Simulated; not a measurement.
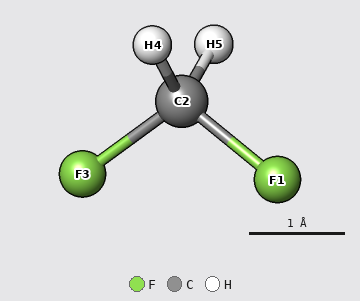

Figure 1. The starting structure (ball-and-stick view, seen at a tilt; atoms are numbered from 1 in the order of the input). Bond lengths as drawn: C–F 1.35 Å and C–H 1.09 Å.

## CH$_{2}$F$_{2}$: geometry relaxation

System: CH$_{2}$F$_{2}$.
Method: RKS PBE0-D4/def2-TZVP.

Figures and captions count atoms from 1; the log counts them from 0 in places.

Input:
```yaml
crystal:
  periodic: [false, false, false]
  atoms:
    - {symbol: F, position_ang: [1.175712, 0.725117, 0.713406]}
    - {symbol: C, position_ang: [0.017409, 0.241221, 1.221689]}
    - {symbol: F, position_ang: [0.029831, -1.107089, 1.095156]}
    - {symbol: H, position_ang: [-0.030404, 0.492641, 2.284241]}
    - {symbol: H, position_ang: [-0.814784, 0.639807, 0.637087]}
basis:
  gaussian: {orbitals: def2-TZVP}
hamiltonian: {xc: pbe0, dispersion: d4}
relax: {f_tol: 0.005, max_steps: 200}
```

Run on 4 threads of Arm Neoverse V1, 23 GiB of memory available, shared host.

Command:
```bash
dft run in.yaml --threads 4 --pin off --events-out ev --progress --plain --max-ram 9574MiB
```

What the program printed:
```
Functional definition: PBE0
  name "PBE0"
  cite "Adamo & Barone, J. Chem. Phys. 110, 6158 (1999) doi:10.1063/1.478522"
  cite "Perdew, Burke & Ernzerhof, Phys. Rev. Lett. 77, 3865 (1996) doi:10.1103/PhysRevLett.77.3865"
  parent pbe
  parameter a = 0.25
  parameter kappa = 0.804
  parameter beta = 0.06672455060314922
  exchange = (1 - a)*pbe_x(kappa = kappa, mu = beta*pi^2/3) + a*exact_x
  correlation = pbe_c(beta = beta)
580 factors; their error is unknown
mean field evaluation 1: about -6498.4033 eV, gradient 2.8e1 eV
mean field evaluation 2: about -6498.2334 eV, gradient 3.2e1 eV
mean field evaluation 4: about -6499.5391 eV, gradient 1.2e0 eV
mean field evaluation 8: about -6499.5587 eV, gradient 3.2e-1 eV
mean field evaluation 16: about -6499.5588 eV, gradient 7.0e-6 eV
mean field -6499.55876316 eV, -238.8543789871 hartree, gradient 7.0e-6 eV, S^2 0.000000; 0 other end points of the search recorded, 0 dependent functions left out
the calculation of the forces begins
reference -6499.55877941 eV, -238.8543795841 hartree; 13, 13 occupied and 92, 92 virtual orbitals, 580 factors
relax step   1: F+E_penalty+E_count = -6499.58838374 eV  Δ(F+E_penalty+E_count) = +0.000e0 eV  max|allowed force component| = 2.023e-1 eV/Å  Δτ_max = 0.0000 Å  (24 SCF iters, accepted)
these checks for a lower state are left out or cut short: starts, cluster_reference, orbital_swaps, neighbouring_geometries, increment
580 factors; their error is unknown
mean field -6499.55942068 eV, -238.8544031505 hartree, gradient 1.8e-5 eV, S^2 0.000000; 0 other end points of the search recorded, 0 dependent functions left out
the calculation of the forces begins
reference -6499.55943695 eV, -238.8544037484 hartree; 13, 13 occupied and 92, 92 virtual orbitals, 580 factors
relax step   2: F+E_penalty+E_count = -6499.58904343 eV  Δ(F+E_penalty+E_count) = -6.597e-4 eV  max|allowed force component| = 8.537e-2 eV/Å  Δτ_max = 0.0031 Å  (29 SCF iters, accepted)
these checks for a lower state are left out or cut short: starts, cluster_reference, orbital_swaps, neighbouring_geometries, increment
580 factors; their error is unknown
mean field -6499.55954652 eV, -238.8544077749 hartree, gradient 1.8e-5 eV, S^2 0.000000; 0 other end points of the search recorded, 0 dependent functions left out
the calculation of the forces begins
reference -6499.55956281 eV, -238.8544083736 hartree; 13, 13 occupied and 92, 92 virtual orbitals, 580 factors
relax step   3: F+E_penalty+E_count = -6499.58917230 eV  Δ(F+E_penalty+E_count) = -1.289e-4 eV  max|allowed force component| = 1.101e-2 eV/Å  Δτ_max = 0.0016 Å  (29 SCF iters, accepted)
these checks for a lower state are left out or cut short: starts, cluster_reference, orbital_swaps, neighbouring_geometries, increment
580 factors; their error is unknown
mean field evaluation 32: about -6499.5424 eV, gradient 8.6e-5 eV
mean field -6499.55955021 eV, -238.8544079105 hartree, gradient 1.8e-5 eV, S^2 0.000000; 0 other end points of the search recorded, 0 dependent functions left out
the calculation of the forces begins
reference -6499.55956650 eV, -238.8544085091 hartree; 13, 13 occupied and 92, 92 virtual orbitals, 580 factors
relax step   4: F+E_penalty+E_count = -6499.58917615 eV  Δ(F+E_penalty+E_count) = -3.858e-6 eV  max|allowed force component| = 3.191e-4 eV/Å  Δτ_max = 0.0003 Å  (29 SCF iters, accepted)
```

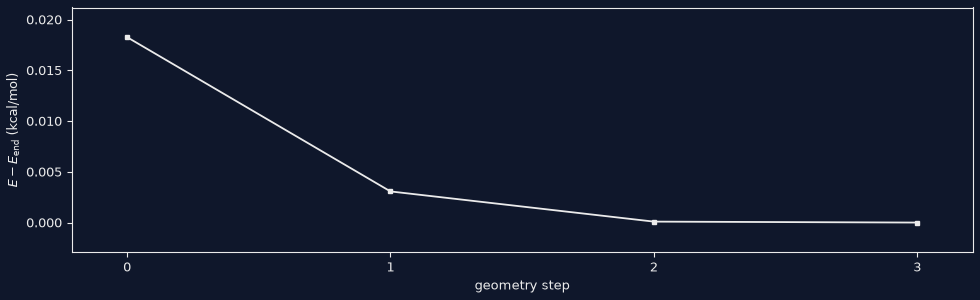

Figure 2. Progress of the relaxation, step by step (the first geometry is step 0 here and step 1 in the log). C2 moves most after the best rigid fit: 0.005 Å. By element the largest moves are C 0.005 Å, H 0.004 Å, F 0.001 Å. The energy falls by 0.02 kcal/mol in 3 geometry steps. Largest force component: 0.2 eV/Å at the start, 0.00032 eV/Å at the end. (Atoms are counted from 1 in the order of the input.)

```
580 factors; their error is unknown
mean field -6499.55955021 eV, -238.8544079105 hartree, gradient 1.8e-5 eV, S^2 0.000000; 1 other end points of the search recorded, 0 dependent functions left out
the calculation of the forces begins
reference -6499.55956650 eV, -238.8544085091 hartree; 13, 13 occupied and 92, 92 virtual orbitals, 580 factors
Total energy: -6499.58919244 eV, -238.8554972426 hartree
Atom 0 at     1.175378     0.725849     0.713651 Å, force     0.000162    -0.000308    -0.000099 eV/Å
Atom 1 at     0.021010     0.238615     1.219900 Å, force     0.000006     0.000009    -0.000011 eV/Å
Atom 2 at     0.029116    -1.107021     1.095614 Å, force     0.000319    -0.000043    -0.000150 eV/Å
Atom 3 at    -0.032964     0.493683     2.281881 Å, force    -0.000226     0.000165     0.000157 eV/Å
Atom 4 at    -0.814776     0.640572     0.640532 Å, force    -0.000261     0.000177     0.000103 eV/Å
Dipole moment:    -0.285136     0.210552     0.154660 e Å
```

Trajectory as extended XYZ (Å, eV, eV/Å), 4 frames, from step=1 to step=4:
```
5
Properties=species:S:1:pos:R:3:forces:R:3 step=1 energy=-6499.58838
F     1.1757    0.7251    0.7134   -0.0911   0.0055   0.0429
C     0.0174    0.2412    1.2217    0.2023  -0.1443  -0.0894
F     0.0298   -1.1071    1.0952   -0.0382   0.0892   0.0261
H    -0.0304    0.4926    2.2842   -0.0381   0.0226  -0.0027
H    -0.8148    0.6398    0.6371   -0.0349   0.0271   0.0230
5
Properties=species:S:1:pos:R:3:forces:R:3 step=2 energy=-6499.58904
F     1.1758    0.7262    0.7135   -0.0501  -0.0129   0.0225
C     0.0198    0.2395    1.2205    0.0854  -0.0612  -0.0402
F     0.0289   -1.1076    1.0956   -0.0074   0.0548   0.0085
H    -0.0321    0.4933    2.2824   -0.0117   0.0083   0.0063
H    -0.8146    0.6402    0.6395   -0.0163   0.0109   0.0029
5
Properties=species:S:1:pos:R:3:forces:R:3 step=3 energy=-6499.58917
F     1.1751    0.7258    0.7138    0.0097   0.0032  -0.0044
C     0.0210    0.2386    1.2199   -0.0047   0.0035   0.0025
F     0.0290   -1.1068    1.0957    0.0008  -0.0110  -0.0014
H    -0.0327    0.4935    2.2819   -0.0032   0.0022   0.0013
H    -0.8147    0.6405    0.6403   -0.0027   0.0021   0.0020
5
Properties=species:S:1:pos:R:3:forces:R:3 step=4 energy=-6499.58918
F     1.1754    0.7258    0.7137    0.0002  -0.0003  -0.0001
C     0.0210    0.2386    1.2199    0.0000   0.0000   0.0000
F     0.0291   -1.1070    1.0956    0.0003   0.0000  -0.0001
H    -0.0330    0.4937    2.2819   -0.0002   0.0002   0.0002
H    -0.8148    0.6406    0.6405   -0.0003   0.0002   0.0001
```

Key numbers:

| quantity | value |
| --- | --- |
| outcome | converged |
| total energy | −6499.5892 eV |
| mean-field energy | −6499.5596 eV |
| dispersion energy | −0.0296 eV |
| SCF solution under orbital rotations | stable |
| largest force (length of the vector) at the end | under 0.001 eV/Å |
| dipole moment | 1.86 D |
| wall time | 2.9 s (CPU time 10 s) |
| peak memory | 0.46 GiB |
